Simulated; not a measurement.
# Li_Ba (0) in a 80-atom cell of BaLiF3 (Pm-3m), part 3 of 3

Aim: the structure, spin and electronic states of Li_Ba in BaLiF3 (Pm-3m) with charge 0. The model is a cell of 80 host atoms with 1 Ba taken out and 1 Li put in.

Plane-wave PAW DFT, PBEsol; relaxation and single points of a defect supercell.

So far. Step 2 (Relaxing the atoms, PBEsol): After 100 cycles the residual stands at 0.19, against 0.050 at cycle 51 and a least value of 0.0019. The cap of 100 cycles in the input ended the loop.

**4. Levels and charges at this geometry**

Level of this step: plane-wave PAW DFT, PBEsol; single point of a neutral defect supercell on the structure relaxed with PBEsol.

The relaxed structure is kept and the sampling changed to a 2×2×2 shifted mesh. This run also reports how far each state near the gap is spread, and the spin density at the nuclei.

The sampling is now a 2×2×2 shifted mesh.

The input, q0_M1.point/input.yaml:

```yaml
crystal:
  checkpoint: "../q0_M1.relax_smeared.run"
  host: checkpoint
basis:
  ecutwfc: 420
  xc_grid: 2
hamiltonian:
  xc: pbesol
kpoints:
  mp_grid: { grid: [2, 2, 2], shift: [0.5, 0.5, 0.5] }
magnetization:
  spin_polarized: true
  initial_magnetization: 1
  spin_locking: { lock_magnetization: hard }
scf:
  occupations: { method: fermi_dirac, width: 0.01 }
  max_iter: 100
output:
  forces: true
  eigenvalues: true
  charged_corrections:
    epsilon: 2.69
    static_epsilon: 15.66
    defect_position: [0.5, 0.5, 0.5]
  eigenstates: { localisation: true }
  populations: true
  efg: {}
  band_densities: [{ bands: [v1, v1] }, { bands: [c1, c1] }]
  write_density: true
  write_potential: true
  volumetric_format: npy
checkpoint:
  read: "../q0_M1.relax_smeared.run"
  write: "../q0_M1.point.run"
  compress: false
  write_wavefunctions: false
  write_every: 100000
```

Launch:

```console
$ dft run input.yaml --threads 4 --pin off --max-ram 7536MiB --backend cpu --events-out ev --progress --plain --runs-dir out
```

Numbers of over 12 decimals in the logs are rounded to 6 here.

Log:

```text
[...]
crystal.checkpoint: the structure is that of <dir>, a `relax` run, at its step 11: its result, under pbesol at a charge of 0 e; 80 atoms read, 0 with a starting moment; crystal.structure_sha256 for this input is
Ba: output.efg is read without spin–orbit coupling, which moves field gradients at and beside such atoms by some per cent and up to a factor of two; PAW files take it under magnetization.noncollinear and magnetization.spin_orbit
[...]
Crystal: 80 atoms, lattice volume = 992.541 Å³
Basis set: ecut = 420 eV, 19579 PW (Γ), exchange–correlation on 150×150×150 points (8 copies of the dense FFT grid, shifted against one another)
Bands: 349, of which v1, the nominal top of the filled ones, is band 269 counted from 1 (268 counted from 0)
Symmetry: 1 space group operations
[...]
k-points: 4 of 8 (time reversal used)
[...]
Stability of the state it starts from, as read at its close in the collinear treatment: not read negative (Ritz values of 1 − χ₀K, real part plus size of imaginary part, from 0.89 to 1.2, by its mixing steps under no symmetry); [...]
Starting moments: Σ|m| = 1 μB on 80 of 80 sites; this step starts from the density that it was given
[...]
iter 1 solved again at ethr=8.71e-7 eV; its pass at ethr=3.10e-3 eV (dr2=4.68e-3 eV) is discarded
[...]
SCF iter  12: F=-129952.138516 eV  HF=-129952.138516 eV  |F-HF|=3.13e-9  |Δ(HF+E_count)|=   2.36e-9  Δρ=5.37e-7 (↑2.32e-7 ↓5.37e-7)  dr2=4.93e-9  dr2_m=4.77e-10  M=1.000 μB ∫|m|=1.077 μB  ethr=2.25e-12  ⟨swp⟩=6.0  Hψ=13564  notcnv=0
SCF 1 converged in 12 iterations: F = -129952.138516 eV  dr2 = 4.93e-9
[...]
SCF converged after 12 iterations
[...]
Magnetization: 1.0000 μB (269.0000 up, 268.0000 down)
Absolute magnetization: 1.0771 μB (∫|ρ↑−ρ↓|, with the PAW one-centre terms)
[...]
Per-site moments (μB) at R_I (Å): [(0.000814392, 1.144759), (0.00079139, 1.142982), (-5.449862168527615e-5, 0.811743), [... 77 left out ...]
Free energy (F): -129952.138516 eV
[...]
Internal energy: -129952.129477 eV  (E = F + TS)
E sigma→0 (E₀):  -129952.133997 eV
Entropy (-TS):   -0.009039 eV (-0.113 meV/atom)
Fermi energy:    4.583091 (↑ 8.081995, ↓ 4.581725) eV
[...]
--- Forces (eV/Å), atoms counted from 1 ---
  atom   1  Ba    -0.00517290     0.00045357     0.00129495
  atom   2  Ba     0.00459128     0.00457443     0.00423031
  [... 33 atoms left out ...]
  atom  36  F      0.00236915     0.00645948     0.00724265
  [... 1 atom left out ...]
  atom  38  F     -0.00370260     0.00383691    -0.00163970
  [... 1 atom left out ...]
  atom  40  F     -0.00520546    -0.00149061     0.00463253
  [... 14 atoms left out ...]
  atom  55  F      0.00067223    -0.00771598     0.00474897
  [... 3 atoms left out ...]
  atom  59  F      0.01135824     0.00139169     0.01040875
  [... 5 atoms left out ...]
  atom  65  F      0.00019844     0.00677971    -0.00930529
  [... 1 atom left out ...]
  atom  67  F      0.01034578     0.00938702     0.00075945
  [... 3 atoms left out ...]
  atom  71  Li    -0.00259084     0.00264082     0.00289161
  [... 5 atoms left out ...]
  atom  77  F     -0.00989567    -0.01376185    -0.00192337
  [... 1 atom left out ...]
  atom  79  F     -0.00873859    -0.00224557    -0.01282838
  [... 1 atom left out ...]
  max |Σ_I F_I| component: 8.86e-6 eV/Å
--- PAW observables at the nuclei: V_zz in 10²¹ V/m², potentials from the cell's mean, atoms counted from 1 ---
  [... 70 lines on atoms farther from the defect left out ...]
  atom  36  F  V_zz =    -0.837889   η = 0.8071   by run symmetry: allowed
            electrostatic potential = -739.817908 V   contact ρ = 3108.698710 e/Å³   contact ρ_s (e/Å³): all electrons +0.000811, valence +0.013638
  [... 2 lines on atoms farther from the defect left out ...]
  atom  38  F  V_zz =    +0.845009   η = 0.9534   by run symmetry: allowed
[...]
atom  40  F  V_zz =    +0.844939   η = 0.9527   by run symmetry: allowed
[...]
atom  55  F  V_zz =    +0.739482   η = 0.5468   by run symmetry: allowed
[...]
atom  59  F  V_zz =    +1.423955   η = 0.6859   by run symmetry: allowed
[...]
atom  65  F  V_zz =    +0.743268   η = 0.5301   by run symmetry: allowed
[...]
atom  67  F  V_zz =    +1.425585   η = 0.6868   by run symmetry: allowed
[...]
atom  71  Li V_zz =    +0.095937   η = 0.0053   by run symmetry: allowed
[...]
atom  77  F  V_zz =    +1.360319   η = 0.7152   by run symmetry: allowed
[...]
atom  79  F  V_zz =    +1.363057   η = 0.7137   by run symmetry: allowed
[...]
--- Band table (eV; the first three rows and the last of 8) ---
[...]
[... further k-points left out ...]
--- Löwdin populations: 80 sites ---
  site symbol       q [e]    m [muB]
     0     Ba      8.1509     0.0007
     1     Ba      8.1570     0.0006
  [... 33 atoms left out ...]
    35      F      7.7408     0.0073
  [... 1 atom left out ...]
    37      F      7.7423     0.0051
  [... 1 atom left out ...]
    39      F      7.7423     0.0051
  [... 14 atoms left out ...]
    54      F      7.7283     0.0271
  [... 3 atoms left out ...]
    58      F      7.7257     0.0308
  [... 5 atoms left out ...]
    64      F      7.7283     0.0271
  [... 1 atom left out ...]
    66      F      7.7256     0.0308
  [... 3 atoms left out ...]
    70     Li      2.2038    -0.0004
  [... 5 atoms left out ...]
    76      F      7.7254     0.0312
  [... 1 atom left out ...]
    78      F      7.7253     0.0313
  [... 1 atom left out ...]
  spilling = 0.008539 (of n_electrons = 537.000000)
--- Band densities, each state counted as filled ---
  window                                       electrons  max residual (eV)  cut levels
  bands: [v1, v1]                    1.000000 + 1.000000             1.6e-8           2
  bands: [c1, c1]                    1.000000 + 1.000000             8.5e-5           2
```

It took 5.9 min on 4 threads of Arm Neoverse V1, shared host; peak memory 6.5 GiB.

Under PBEsol at a 2×2×2 shifted mesh the largest force component on this structure is 0.03 eV/Å.

States next to the filling edge at the first k-point, on the run's own zero (eigenstates.tsv). The participation number counts the atoms that a state is spread over, of 80; bands count from 0.

```csv
spin,band,energy (eV),occupation,participation,largest share on,share
down,261,4.475,1.00,37.0,F75,0.05
down,262,4.484,1.00,36.7,F5,0.05
down,263,4.486,1.00,36.2,F69,0.05
down,264,4.509,1.00,31.4,F58,0.08
down,265,4.521,1.00,36.9,F5,0.06
down,266,4.533,0.99,30.9,F77,0.06
down,267,4.600,0.13,44.7,F76,0.03
down,268,4.601,0.13,44.1,F80,0.03
down,269,11.606,0.00,42.0,Ba2,0.04
down,270,11.607,0.00,42.0,Ba72,0.04
down,271,12.482,0.00,11.2,Li71,0.26
up,263,4.449,1.00,39.1,F46,0.05
up,264,4.464,1.00,32.2,F58,0.08
up,265,4.475,1.00,40.3,F76,0.05
up,266,4.487,1.00,32.3,F79,0.06
up,267,4.553,1.00,47.4,F78,0.03
up,268,4.553,1.00,47.3,F46,0.03
up,269,11.606,0.00,42.0,Ba2,0.04
up,270,11.607,0.00,42.0,Ba72,0.04
up,271,12.477,0.00,11.2,Li71,0.26
up,272,12.712,0.00,36.5,Ba32,0.06
up,273,12.723,0.00,38.4,Ba41,0.06
```

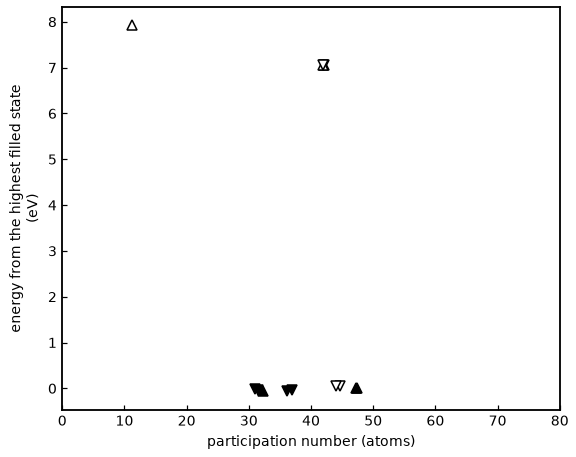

States next to the filling edge at the first k-point: energy against spread. Filled marks are occupied, open marks empty; triangles up and down are the spins.

Valence electrons by atom (Löwdin), nearest atoms first, with the excess over far atoms of the same element, which can also hold differences between inequivalent host sites (the log counts sites from 0):

```csv
atom,distance from the centre (Å),electrons,excess
Li71,1.12,2.204,-0.100
F38,2.70,7.742,0.010
F40,2.70,7.742,0.010
F36,2.70,7.741,0.009
F77,2.89,7.725,-0.006
F79,2.89,7.725,-0.007
F55,2.89,7.728,-0.004
F67,2.89,7.726,-0.006
```

The atoms' spheres hold 0.97 of the 1 μB, none over 0.03 μB.

Isotropic hyperfine couplings from the contact spin densities (Fermi contact term with core polarisation, no dipolar part), the largest:

```csv
atom,isotope,distance from the centre (Å),contact spin density (e/Å³),A (MHz)
F79,19F,2.89,0.00613,3.8
F76,19F,2.95,0.00612,3.8
F77,19F,2.89,0.00611,3.8
F67,19F,2.89,0.00607,3.8
F59,19F,2.89,0.00605,3.8
Ba61,137Ba,5.60,-0.0449,-3.3
Ba51,137Ba,5.60,-0.0449,-3.3
F45,19F,4.86,0.00532,3.3
Ba62,137Ba,3.84,-0.0444,-3.3
Ba52,137Ba,3.84,-0.0444,-3.3
```

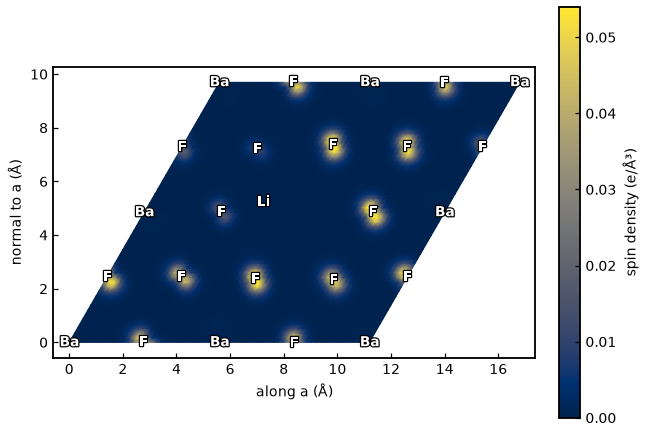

Spin density in the ac plane at fractional y = 0.500, through the centre, with atoms of Ba and F and Li within 0.45 Å of it.

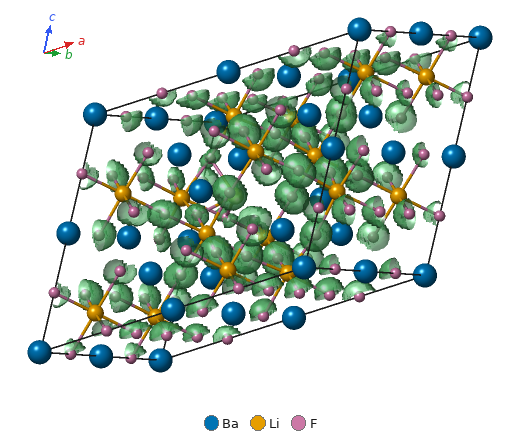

Surface of spin density = 0.0056 e/Å³, which holds about 70 % of the integral of its size.

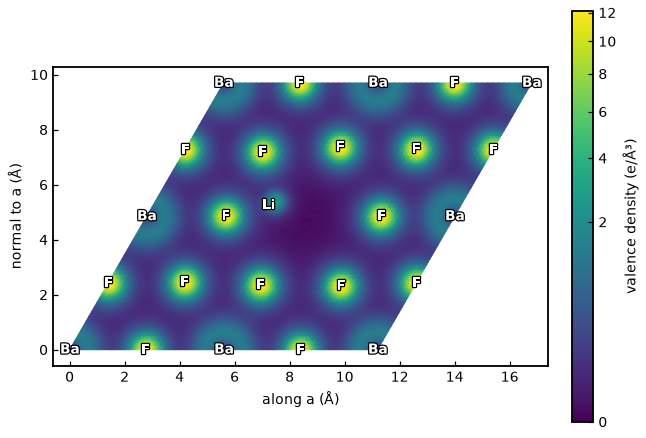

Valence density in the ac plane at fractional y = 0.500, through the centre, with atoms of Ba and F and Li within 0.45 Å of it. It is the smooth field of the valence electrons, not physical close to the nuclei. The colour scale is stretched toward low values.

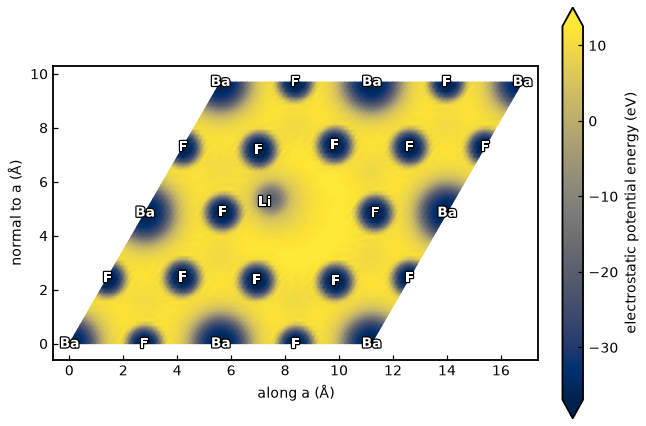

Electrostatic potential energy in the ac plane at fractional y = 0.500, through the centre, with atoms of Ba and F and Li within 0.45 Å of it. With pseudopotentials it is smooth inside the atoms' cores, unlike the true potential.

From the caveats of place-levels on the PBEsol run of this state at a 2×2×2 shifted mesh, each cut to its opening words:

- charge 0 (1 μB): its alignment with the host at atomic sites is doubtful: the mean over the far sites moves by +0.0550 eV from their farther parts to their nearer, more than [...]
- charge 0 (1 μB): its displacements don't fall off away from the defect: farther atoms stand 0.019 Å off the host's places

**5. Summary of results**

| Quantity | Value |
| --- | --- |
| charge | 0 |
| total moment | 1.00 μB, locked in the input |
| energy gained in the first finished relaxation of this state as set up | 1.11 eV, from the randomly displaced start |
| largest displacement from the ideal sites | 1.12 Å |
| neighbours of Li71 | F 1.90, F 1.90, F 1.90, Li 2.40, F 3.10, F 3.10, F 3.10, F 3.10, F 3.10, F 3.11 Å |
| move of Li71 off its site | 1.12 Å |
| states at the filling edge | filled in part |

**Reading.** At charge 0 the cell relaxes by 1.11 eV from its start (a figure that depends in part on that start) in its first finished relaxation; after the last one (PBEsol) atoms stand up to 1.12 Å from the ideal sites. place-levels (PBEsol) holds charge 0 at 1 μB, and puts (0/−1) at 0.28 eV above the valence top, with a gap of 6.62 eV. The energy fell by 1.108 eV from the randomly displaced start; against the sites as typed, Li71 ends farthest off, by 1.12 Å, once the mean shift is taken out. Li71 ends 1.12 Å from where it was put, so the defect's name tells the start alone. Under PBEsol at a 2×2×2 shifted mesh, some levels at the filling edge are filled in part, under a smearing of 0.01 eV. Under PBEsol the spin or a carrier reads as spread out; as far as it is, those hyperfine couplings shrink as the cell grows and aren't those of a centre alone. Fixed occupations did not converge here, and a width of 0.01 eV did. Keep in mind: PBEsol makes the gap too small and tends to spread out bound carriers; spin–orbit coupling, which can matter with heavy atoms, is left out.

[Logs are printed without paths, hosts, clocks, repeated set-up lines and the standing remarks that a program may print on its own settings, such as how far it seeks lower states.]

[Hosts, paths, dates, database ids (printed as entryN), source tags and the programs' standing remarks are cut or masked in the printed files.]

[A defect's name tells the site on which it was built; relaxed atoms can leave that site.]

[For some hosts the program warned that the k-mesh of the response run may be too coarse for force constants and the static dielectric constant; such warnings are not shown here.]
